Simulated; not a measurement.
## V_C-V_C (+1) in a 128-atom cell of C (Fd-3m)

Aim: the structure, spin and electronic states of V_C-V_C in C (Fd-3m) with charge +1. The model is a cell of 128 host atoms with 2 C taken out.

Calculated with an electronic-structure code; plane-wave PAW DFT, PBEsol; relaxation and single points of a defect supercell at fixed charge in a uniform background.

**1. Starting point**

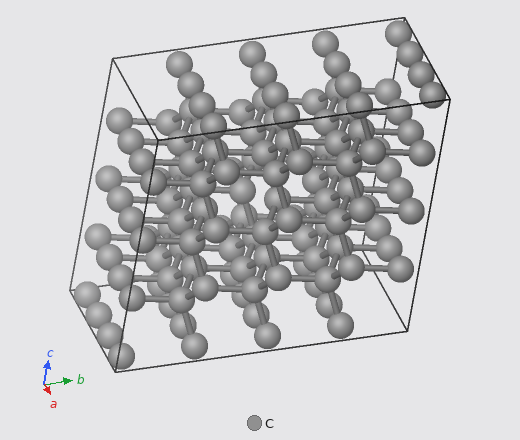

Start, viewed slightly off an axis; carbon grey. Bonds to atoms that aren't drawn are left out.

The cell holds 126 atoms: 126 C. Cell: a = 10.052 Å, b = 10.052 Å, c = 10.052 Å, α = 60.0°, β = 60.0°, γ = 60.0°. It derives from C (space group Fd-3m). Nearest the centre at fractional (0.406, 0.531, 0.531): C53 at 1.94 Å, C84 at 1.94 Å, C83 at 1.94 Å, C54 at 1.94 Å, C77 at 1.94 Å, C60 at 1.94 Å, C55 at 2.63 Å, C76 at 2.63 Å. The cell carries charge +1.

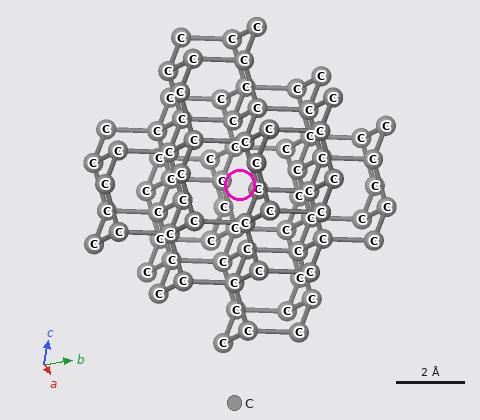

The atoms within 5 Å of the centre. A ring marks the centre wherever it is empty.

Screening for the image-charge correction: ε∞ = 5.87, ε0 = 5.87, from a response run on this crystal (DFPT, PBEsol) at that run's own cell.

The cell's shortest repeat is 10.1 Å.

Spin is on, and the cell's moment is fixed at 1 μB.

**2. Relaxation, PBEsol**

Random displacements of about 0.05 Å break the site symmetry at the start, so that the relaxation can reach a distorted minimum if there is one. Forces are taken at one point at (¼, ¼, ¼). The cell holds 1 electron fewer than the neutral one, with a uniform background that keeps it neutral on the whole. The electron count is odd, so at least one spin is unpaired; this run locks the moment at 1 μB.

Input file qp1_M1.relax/input.yaml:

```yaml
crystal:
  lattice:
    - [0.0, 7.10752372, 7.10752372]
    - [7.10752372, 0.0, 7.10752372]
    - [7.10752372, 7.10752372, 0.0]
  atoms:
    - { symbol: C, position: [0.0, 0.0, 0.0] }
    - { symbol: C, position: [0.0625, 0.0625, 0.0625] }
[... 13 atom lines left out ...]
    - { symbol: C, position: [0.0625, 0.3125, 0.8125] }
[... 5 atom lines left out ...]
    - { symbol: C, position: [0.0625, 0.5625, 0.5625] }
    - { symbol: C, position: [0.0, 0.5, 0.75] }
    - { symbol: C, position: [0.0625, 0.5625, 0.8125] }
[... 4 atom lines left out ...]
    - { symbol: C, position: [0.0, 0.75, 0.5] }
    - { symbol: C, position: [0.0625, 0.8125, 0.5625] }
    - { symbol: C, position: [0.0, 0.75, 0.75] }
[... 3 atom lines left out ...]
    - { symbol: C, position: [0.25, 0.0, 0.25] }
[... 1 atom line left out ...]
    - { symbol: C, position: [0.25, 0.0, 0.5] }
[... 3 atom lines left out ...]
    - { symbol: C, position: [0.25, 0.25, 0.0] }
[... 4 atom lines left out ...]
    - { symbol: C, position: [0.3125, 0.3125, 0.5625] }
    - { symbol: C, position: [0.25, 0.25, 0.75] }
    - { symbol: C, position: [0.3125, 0.3125, 0.8125] }
    - { symbol: C, position: [0.25, 0.5, 0.0] }
[... 1 atom line left out ...]
    - { symbol: C, position: [0.25, 0.5, 0.25] }
    - { symbol: C, position: [0.3125, 0.5625, 0.3125] }
    - { symbol: C, position: [0.25, 0.5, 0.5] }
    - { symbol: C, position: [0.25, 0.5, 0.75] }
    - { symbol: C, position: [0.3125, 0.5625, 0.8125] }
[... 2 atom lines left out ...]
    - { symbol: C, position: [0.25, 0.75, 0.25] }
    - { symbol: C, position: [0.3125, 0.8125, 0.3125] }
    - { symbol: C, position: [0.25, 0.75, 0.5] }
    - { symbol: C, position: [0.3125, 0.8125, 0.5625] }
    - { symbol: C, position: [0.25, 0.75, 0.75] }
[... 12 atom lines left out ...]
    - { symbol: C, position: [0.5625, 0.3125, 0.3125] }
    - { symbol: C, position: [0.5, 0.25, 0.5] }
    - { symbol: C, position: [0.5625, 0.3125, 0.5625] }
    - { symbol: C, position: [0.5, 0.25, 0.75] }
    - { symbol: C, position: [0.5625, 0.3125, 0.8125] }
[... 2 atom lines left out ...]
    - { symbol: C, position: [0.5, 0.5, 0.25] }
    - { symbol: C, position: [0.5625, 0.5625, 0.3125] }
    - { symbol: C, position: [0.5625, 0.5625, 0.5625] }
    - { symbol: C, position: [0.5, 0.5, 0.75] }
    - { symbol: C, position: [0.5625, 0.5625, 0.8125] }
[... 1 atom line left out ...]
    - { symbol: C, position: [0.5625, 0.8125, 0.0625] }
    - { symbol: C, position: [0.5, 0.75, 0.25] }
    - { symbol: C, position: [0.5625, 0.8125, 0.3125] }
    - { symbol: C, position: [0.5, 0.75, 0.5] }
    - { symbol: C, position: [0.5625, 0.8125, 0.5625] }
[... 13 atom lines left out ...]
    - { symbol: C, position: [0.8125, 0.3125, 0.3125] }
    - { symbol: C, position: [0.75, 0.25, 0.5] }
    - { symbol: C, position: [0.8125, 0.3125, 0.5625] }
[... 4 atom lines left out ...]
    - { symbol: C, position: [0.75, 0.5, 0.25] }
    - { symbol: C, position: [0.8125, 0.5625, 0.3125] }
    - { symbol: C, position: [0.75, 0.5, 0.5] }
[... 10 atom lines left out ...]
    - { symbol: C, position: [0.8125, 0.8125, 0.8125] }
  host:
    repeats: [4, 4, 4]
    atoms:
      - { symbol: C, position: [0.0, 0.0, 0.0] }
      - { symbol: C, position: [0.25, 0.25, 0.25] }
total_charge: 1
basis:
  ecutwfc: 420
  xc_grid: 2
hamiltonian:
  xc: pbesol
  pseudopotentials: { kind: paw, paw: { folder: soft_1 }, xc_functional: pbe }
kpoints:
  mp_grid: { grid: [1, 1, 1], shift: [0.25, 0.25, 0.25] }
magnetization:
  spin_polarized: true
  initial_magnetization: 1
  spin_locking: { lock_magnetization: hard }
scf:
  occupations: { method: fixed }
  max_iter: 80
output:
  forces: true
  charged_corrections:
    epsilon: 5.87
    static_epsilon: 5.87
    defect_position: [0.40625, 0.53125, 0.53125]
relax:
  f_tol: 0.02
  max_steps: 80
  random_displacement: { amplitude: 0.05, seed: 7019 }
checkpoint:
  write: "../qp1_M1.relax.run"
  compress: false
  write_wavefunctions: true
  write_every: 100000
```

Started as:

```
> dft run input.yaml --threads 4 --pin off --max-ram 15073MiB --backend cpu --events-out ev --progress --plain --runs-dir out
```

Numbers of over 12 decimals in the logs are rounded to 6 here.

The log of the run:

```text
[... repeated set-up lines and file paths are left out, and long positions are rounded to six places ...]
Engine: dft, aarch64-unknown-linux-gnu
Pseudopotentials: kind: paw
Pseudopotential: C, paw, valence charge 4, recommended cutoff 420 eV (normal), soft_1/C.paw
Functional definition: PBEsol
  exchange = pbesol_x
  correlation = pbesol_c
Crystal: 126 atoms, lattice volume = 718.100 Å³
Basis set: ecut = 420 eV, 14163 PW (Γ), exchange–correlation on 144×144×144 points (8 copies of the dense FFT grid, shifted against one another)
Bands: 378, of which v1, the nominal top of the filled ones, is band 252 counted from 1 (251 counted from 0)
Symmetry: 1 space group operations
k-points: 1
Non-local potential: C, projectors of the file, l = 0: 2, l = 1: 2, l = 2: 1
PAW form: soft (Blöchl's): semilocal exchange-correlation on the pseudo side does not see the compensation charge
PAW frozen core: C, regenerated for the run's functional, and the local potential with it (the file was generated under x = pbe(κ = 0.804, μ = 0.219515), c = pbe(β = 0.066725))
PAW one-centre angular grid: C, 110 points (default); XC on 64 Gauss nodes
Initial density: superposition of atomic densities (chi_scale 0.1, normalization cell)
Starting moments: Σ|m| = 1 μB on 126 of 126 sites
Initial wavefunctions: pseudopotential atomic-orbital guess
Functional: x = pbesol(κ = 0.804, μ = 0.123457), c = pbesol(β = 0.046)
SCF iter   1: F=—  HF=-31111.364352 eV  |F-HF|=—  |Δ(HF+E_count)|=         —  Δρ=7.01e-2 (↑6.94e-2 ↓7.01e-2)  dr2=1.00e2  dr2_m=1.18e-1  M=1.000 μB ∫|m|=1.002 μB  β_m=0.30  ethr=3.10e-3  ⟨swp⟩=5.0  Hψ=2556  notcnv=0  defer=248
preconditioner: auto → Resta (q_TF=auto, 2.571 Å⁻¹)  ε∞=4.3  [insulator: Δε(μ)=0.243 eV  Ē_g=17.054 eV  n_scr=180 (ndim 8)  ℏωp=31.1 eV  f_vac=0.000  ε∞_Penn≈4.3]
spin=Collinear: Resta preconditioning applied to the charge; magnetization (m = ρ↑ − ρ↓) channel mixes plain (no charge-response kernel on spin).
SCF iter   2: F=—  HF=-31093.240575 eV  |F-HF|=—  |Δ(HF+E_count)|=    1.81e1  Δρ=5.06e-2 (↑5.02e-2 ↓5.06e-2)  dr2=5.21e1  dr2_m=7.05e-2  M=1.000 μB ∫|m|=1.015 μB  β_m=0.65  ethr=3.10e-3  ⟨swp⟩=3.0  Hψ=1279  notcnv=0  defer=249
SCF iter   3: F=—  HF=-31073.326817 eV  |F-HF|=—  |Δ(HF+E_count)|=    1.99e1  Δρ=5.14e-3 (↑5.14e-3 ↓4.32e-3)  dr2=4.87e-1  dr2_m=7.32e-3  M=1.000 μB ∫|m|=1.168 μB  β_m=0.67  ethr=3.10e-3  ⟨swp⟩=3.0  Hψ=1029  notcnv=0  defer=247
SCF iter   4: F=—  HF=-31073.408495 eV  |F-HF|=—  |Δ(HF+E_count)|=   8.17e-2  Δρ=3.72e-3 (↑3.72e-3 ↓2.29e-3)  dr2=2.89e-1  dr2_m=7.62e-3  M=1.000 μB ∫|m|=1.149 μB  β_m=0.64  ethr=9.68e-5  ⟨swp⟩=3.5  Hψ=1118  notcnv=0  defer=249
SCF iter   5: F=—  HF=-31073.413063 eV  |F-HF|=—  |Δ(HF+E_count)|=   4.57e-3  Δρ=1.58e-3 (↑1.58e-3 ↓1.06e-3)  dr2=4.43e-2  dr2_m=1.63e-3  M=1.000 μB ∫|m|=1.190 μB  β_m=0.64  ethr=5.75e-5  ⟨swp⟩=3.0  Hψ=696  notcnv=0  defer=249
SCF iter   6: F=—  HF=-31073.419570 eV  |F-HF|=—  |Δ(HF+E_count)|=   6.51e-3  Δρ=4.95e-4 (↑4.95e-4 ↓3.71e-4)  dr2=4.01e-3  dr2_m=1.50e-4  M=1.000 μB ∫|m|=1.192 μB  β_m=0.64  ethr=8.82e-6  ⟨swp⟩=3.0  Hψ=746  notcnv=0  defer=249
SCF iter   7: F=—  HF=-31073.420204 eV  |F-HF|=—  |Δ(HF+E_count)|=   6.34e-4  Δρ=1.62e-4 (↑1.62e-4 ↓1.11e-4)  dr2=3.06e-4  dr2_m=4.44e-5  M=1.000 μB ∫|m|=1.197 μB  β_m=0.68  ethr=7.97e-7  ⟨swp⟩=3.0  Hψ=1262  notcnv=0  defer=247
SCF iter   8: F=—  HF=-31073.420368 eV  |F-HF|=—  |Δ(HF+E_count)|=   1.63e-4  Δρ=6.98e-5 (↑6.98e-5 ↓5.46e-5)  dr2=5.11e-5  dr2_m=1.51e-5  M=1.000 μB ∫|m|=1.202 μB  β_m=0.73  ethr=6.08e-8  ⟨swp⟩=2.5  Hψ=964  notcnv=0  defer=249
SCF iter   9: F=—  HF=-31073.420389 eV  |F-HF|=—  |Δ(HF+E_count)|=   2.15e-5  Δρ=3.83e-5 (↑3.83e-5 ↓2.71e-5)  dr2=1.32e-5  dr2_m=5.52e-6  M=1.000 μB ∫|m|=1.205 μB  β_m=0.79  ethr=1.99e-9  ⟨swp⟩=4.0  Hψ=1808  notcnv=0
SCF iter  10: F=—  HF=-31073.420396 eV  |F-HF|=—  |Δ(HF+E_count)|=   7.06e-6  Δρ=3.83e-5 (↑3.83e-5 ↓9.91e-6)  dr2=1.20e-5  dr2_m=3.37e-6  M=1.000 μB ∫|m|=1.207 μB  β_m=0.82  ethr=1.99e-9  ⟨swp⟩=3.5  Hψ=1679  notcnv=0
SCF iter  11: F=—  HF=-31073.420399 eV  |F-HF|=—  |Δ(HF+E_count)|=   2.94e-6  Δρ=2.07e-5 (↑2.07e-5 ↓1.07e-5)  dr2=2.66e-6  dr2_m=1.38e-6  M=1.000 μB ∫|m|=1.209 μB  β_m=0.91  ethr=1.99e-9  ⟨swp⟩=1.5  Hψ=1726  notcnv=0
SCF iter  12: F=—  HF=-31073.420402 eV  |F-HF|=—  |Δ(HF+E_count)|=   2.89e-6  Δρ=1.35e-5 (↑1.35e-5 ↓6.05e-6)  dr2=1.68e-6  dr2_m=4.63e-7  M=1.000 μB ∫|m|=1.212 μB  β_m=0.92  ethr=5.30e-10  ⟨swp⟩=3.5  Hψ=1580  notcnv=0
SCF iter  13: F=—  HF=-31073.420403 eV  |F-HF|=—  |Δ(HF+E_count)|=   7.84e-7  Δρ=5.84e-6 (↑5.84e-6 ↓2.75e-6)  dr2=2.34e-7  dr2_m=9.96e-8  M=1.000 μB ∫|m|=1.213 μB  β_m=0.96  ethr=3.33e-10  ⟨swp⟩=3.0  Hψ=1414  notcnv=0
SCF iter  14: F=-31073.420403 eV  HF=-31073.420403 eV  |F-HF|=2.53e-8  |Δ(HF+E_count)|=   1.87e-7  Δρ=1.39e-6 (↑1.39e-6 ↓1.34e-6)  dr2=3.81e-8  dr2_m=5.57e-9  M=1.000 μB ∫|m|=1.214 μB  ethr=4.65e-11  ⟨swp⟩=3.0  Hψ=1315  notcnv=0
SCF 1 converged in 14 iterations: F = -31073.420403 eV  dr2 = 3.81e-8
  greatest PAW one-centre occupation: 0.669 electrons in one spin orbital (limit 2), on the C atom at site 52 (counted from 0), in its partial waves of l = 0
relax step   1: F+E_penalty+E_count = -31073.42040322 eV  Δ(F+E_penalty+E_count) = +0.000e0 eV  max|allowed force component| = 4.099e0 eV/Å  Δτ_max = 0.0000 Å  (14 SCF iters, dr2 threshold 1.00e-5 eV, accepted)
[... the SCF cycles and remarks between the steps are left out from here to the last step ...]
relax step   2: F+E_penalty+E_count = -31079.87225929 eV  Δ(F+E_penalty+E_count) = -6.452e0 eV  max|allowed force component| = 2.237e0 eV/Å  Δτ_max = 0.1196 Å  (10 SCF iters, dr2 threshold 1.00e-4 eV, accepted)
relax step   3: F+E_penalty+E_count = -31081.62749397 eV  Δ(F+E_penalty+E_count) = -1.755e0 eV  max|allowed force component| = 2.871e-1 eV/Å  Δτ_max = 0.0668 Å  (10 SCF iters, dr2 threshold 1.00e-4 eV, accepted)
relax step   4: F+E_penalty+E_count = -31081.60575646 eV  Δ(F+E_penalty+E_count) = +2.174e-2 eV  max|allowed force component| = 3.864e-1 eV/Å  Δτ_max = 0.0245 Å  (11 SCF iters, dr2 threshold 5.15e-6 eV, rejected (line search))
relax step   5: F+E_penalty+E_count = -31081.65180221 eV  Δ(F+E_penalty+E_count) = -2.431e-2 eV  max|allowed force component| = 2.127e-2 eV/Å  Δτ_max = 0.0116 Å  (12 SCF iters, accepted)
SCF iter   1: F=—  HF=-31081.652639 eV  |F-HF|=—  |Δ(HF+E_count)|=         —  Δρ=6.33e-5 (↑6.33e-5 ↓6.20e-5)  dr2=6.05e-5  dr2_m=3.15e-6  M=1.000 μB ∫|m|=1.149 μB  β_m=0.30  ethr=1.62e-7  ⟨swp⟩=4.0  Hψ=1423  notcnv=0  defer=248
SCF iter   2: F=—  HF=-31081.651925 eV  |F-HF|=—  |Δ(HF+E_count)|=   7.14e-4  Δρ=4.62e-5 (↑4.62e-5 ↓4.38e-5)  dr2=2.63e-5  dr2_m=2.40e-6  M=1.000 μB ∫|m|=1.149 μB  β_m=0.62  ethr=1.20e-8  ⟨swp⟩=1.5  Hψ=773  notcnv=0  defer=240
SCF iter   3: F=—  HF=-31081.651921 eV  |F-HF|=—  |Δ(HF+E_count)|=   3.86e-6  Δρ=1.36e-5 (↑1.36e-5 ↓1.23e-5)  dr2=1.23e-6  dr2_m=8.34e-7  M=1.000 μB ∫|m|=1.149 μB  β_m=0.70  ethr=5.23e-9  ⟨swp⟩=2.0  Hψ=926  notcnv=0  defer=240
SCF iter   4: F=—  HF=-31081.651923 eV  |F-HF|=—  |Δ(HF+E_count)|=   1.22e-6  Δρ=1.39e-5 (↑1.39e-5 ↓7.10e-6)  dr2=1.48e-6  dr2_m=6.16e-7  M=1.000 μB ∫|m|=1.149 μB  β_m=0.70  ethr=2.45e-10  ⟨swp⟩=2.5  Hψ=1003  notcnv=0  defer=240
SCF iter   5: F=—  HF=-31081.651923 eV  |F-HF|=—  |Δ(HF+E_count)|=   7.08e-7  Δρ=7.73e-6 (↑7.73e-6 ↓6.52e-6)  dr2=2.85e-7  dr2_m=2.93e-7  M=1.000 μB ∫|m|=1.149 μB  β_m=0.85  ethr=2.45e-10  ⟨swp⟩=2.5  Hψ=953  notcnv=0  defer=240
SCF iter   6: F=—  HF=-31081.651924 eV  |F-HF|=—  |Δ(HF+E_count)|=   8.55e-7  Δρ=3.72e-6 (↑3.28e-6 ↓3.72e-6)  dr2=1.81e-7  dr2_m=5.39e-8  M=1.000 μB ∫|m|=1.149 μB  β_m=0.84  ethr=1.99e-11  ⟨swp⟩=4.5  Hψ=2209  notcnv=0
SCF iter   7: F=—  HF=-31081.651924 eV  |F-HF|=—  |Δ(HF+E_count)|=   1.73e-7  Δρ=3.03e-6 (↑3.03e-6 ↓1.05e-6)  dr2=1.32e-7  dr2_m=1.59e-8  M=1.000 μB ∫|m|=1.149 μB  β_m=0.74  ethr=3.60e-11  ⟨swp⟩=3.0  Hψ=1033  notcnv=0  defer=240
SCF iter   8: F=-31081.651924 eV  HF=-31081.651924 eV  |F-HF|=2.92e-9  |Δ(HF+E_count)|=   1.85e-8  Δρ=4.86e-7 (↑3.88e-7 ↓4.86e-7)  dr2=5.39e-9  dr2_m=1.88e-10  M=1.000 μB ∫|m|=1.149 μB  ethr=1.99e-11  ⟨swp⟩=4.0  Hψ=1760  notcnv=0
SCF 6 converged in 8 iterations: F = -31081.651924 eV  dr2 = 5.39e-9
relax step   6: F+E_penalty+E_count = -31081.65192441 eV  Δ(F+E_penalty+E_count) = -1.222e-4 eV  max|allowed force component| = 6.909e-3 eV/Å  Δτ_max = 0.0011 Å  (8 SCF iters, accepted)
NSCF: frozen V_eff on 1 k-points
the band table was solved once a step of the walk had ended and its energy, with any forces and stress, was formed, with the checks that follow a solve (3760 applications of the Hamiltonian). They found nothing against the state; [...]
SCF converged after 8 iterations
Stability checked in part: among states of this total moment the steps that led to this state did not find it unstable. No probe was made; neither looks for a lower state of another moment (fixed_total_moment; see scf.lower_state_search)
Magnetization: 1.0000 μB (252.0000 up, 251.0000 down)
Absolute magnetization: 1.1513 μB (∫|ρ↑−ρ↓|, with the PAW one-centre terms)
Spin contamination: 0.0145 ħ² per cell (⟨S²⟩ above its minimum at these occupations)
Per-site moments (μB) at R_I (Å): [(0.000172459, 0.634306), (0.000209948, 0.634178), (0.000456265, 0.634278), [... 123 left out ...]
Free energy (F): -31081.651924 eV
Harris-Foulkes:  -31081.651924 eV  (|F-HF|=2.92e-9)
Internal energy: -31081.651924 eV  (E = F + TS)
E sigma→0 (E₀):  -31081.651924 eV
Fermi energy:    13.882906 (↑ 13.882906, ↓ 12.916816) eV
--- Per-component energies (eV) ---
  E_band       = 2099.895477
  E_kinetic    = 11297.636795
  E_local      = -7505.620841  (includes V_loc(G=0)·N_el)
  E_nonlocal   = 2894.156813
  E_hartree    = 1888.328111
  E_xc         = -5958.799897
  E_vxc        = -7380.886262  (∫ρ·V_xc dr)
  E_paw        = -12104.132773  (= ΣΔE_a)
  E_vpaw       = -982.049924  (= ΣTr[D̂ρ^β])
  E_aug_tail   = 0.002545  (compensation charges beyond the density's cutoff)
  E_ewald      = -21595.881339
  E_core_change = 2.658661  (= ΣΔE_core)
  E_smearing   = -0.000000  (= −TS)
  E_closure    = -0.000000  (closes the sum)
  E_deformation_potential = 21.467516  (in the stress; not in F)
  Σ components = -31081.651924   (vs F -31081.651924, Δ=0.00e0)
--- Forces (eV/Å), atoms counted from 1 ---
  atom   1  C     -0.00001913     0.00022877     0.00046249
  atom   2  C     -0.00097341     0.00004992    -0.00137692
  [... 50 atoms left out ...]
  atom  53  C      0.00045210    -0.00297829     0.00690944
  atom  54  C      0.00421157     0.00653521     0.00234833
  [... 4 atoms left out ...]
  atom  59  C     -0.00303417     0.00120349    -0.00351544
  atom  60  C     -0.00316188    -0.00315720    -0.00294104
  atom  61  C      0.00179783     0.00396090    -0.00397592
  [... 15 atoms left out ...]
  atom  77  C      0.00330210     0.00266244     0.00123909
  [... 5 atoms left out ...]
  atom  83  C     -0.00375147    -0.00679854    -0.00035388
  atom  84  C     -0.00099233     0.00626791    -0.00642720
  atom  85  C      0.00266044     0.00074908     0.00302331
  [... 5 atoms left out ...]
  atom  91  C     -0.00201723    -0.00479560     0.00124424
  [... 35 atoms left out ...]
  max |Σ_I F_I| component: 1.91e-5 eV/Å
--- Charged-cell corrections in eV (Makov–Payne, q = +1.000 e, ε = 5.870) ---
  F (periodic)     = -31081.651924  (uncorrected; the corrections below are reported, never added to it)
  E_corr1          = +0.395605  (monopole, q²α_M/2εL)
  F Makov-Payne    = -31081.256320  (F + E_corr1; no measured alignment; for a localised charge, not one spread in a band: unchecked)
  no potential alignment in this run, which stands beside a crystal: run the host's input off dft write-host-input, and read the two finished runs by dft place-levels (neither reads a slab, a wire or a sheet, whose cell leaves a vacuum)
--- Band table (eV) ---
  k-point 0 ↑: bands = ["-8.2844", "-7.4306", "-6.8981", "-6.8548", [... 370 left out ...] "24.0280", "24.0533", "24.1028", "24.1072"]
  k-point 0 ↓: bands = ["-8.2767", "-7.4230", "-6.8937", "-6.8495", [... 370 left out ...] "24.0443", "24.0667", "24.1121", "24.1246"]
--- Relaxed structure (6 steps of the walk, 5 accepted, 0 SCFs on fresh bases) ---
  F+E_penalty+E_count = -31081.65192441 eV   max|allowed force component| = 6.909e-3 eV/Å
  atoms:
    - { symbol: C, position: [-0.000710, 0.000411, 0.000448] }
    - { symbol: C, position: [0.062048, 0.062858, 0.062902] }
    [... 50 atoms left out ...]
    - { symbol: C, position: [0.243884, 0.495861, 0.496033] }
    - { symbol: C, position: [0.242950, 0.500325, 0.761249] }
    [... 4 atoms left out ...]
    - { symbol: C, position: [0.312027, 0.807031, 0.317920] }
    - { symbol: C, position: [0.242978, 0.761343, 0.500359] }
    - { symbol: C, position: [0.311725, 0.810364, 0.564289] }
    [... 15 atoms left out ...]
    - { symbol: C, position: [0.568253, 0.301922, 0.562955] }
    [... 5 atoms left out ...]
    - { symbol: C, position: [0.568267, 0.562919, 0.302082] }
    - { symbol: C, position: [0.567330, 0.567401, 0.567285] }
    - { symbol: C, position: [0.498919, 0.500569, 0.748456] }
    [... 5 atoms left out ...]
    - { symbol: C, position: [0.498932, 0.748529, 0.500577] }
    [... 35 atoms left out ...]
```

The job ended after 4.8 min (4 threads of Arm Neoverse V2, shared host; peak memory 3.2 GiB).

[end of part 1 of 2]

[Logs are printed without paths, hosts, clocks, repeated set-up lines and the standing remarks that a program may print on its own settings, such as how far it seeks lower states.]

[Hosts, paths, dates, database ids (printed as entryN), source tags and the programs' standing remarks are cut or masked in the printed files.]

[A defect's name tells the site on which it was built; relaxed atoms can leave that site.]

[For some hosts the program warned that the k-mesh of the response run may be too coarse for force constants and the static dielectric constant; such warnings are not shown here.]
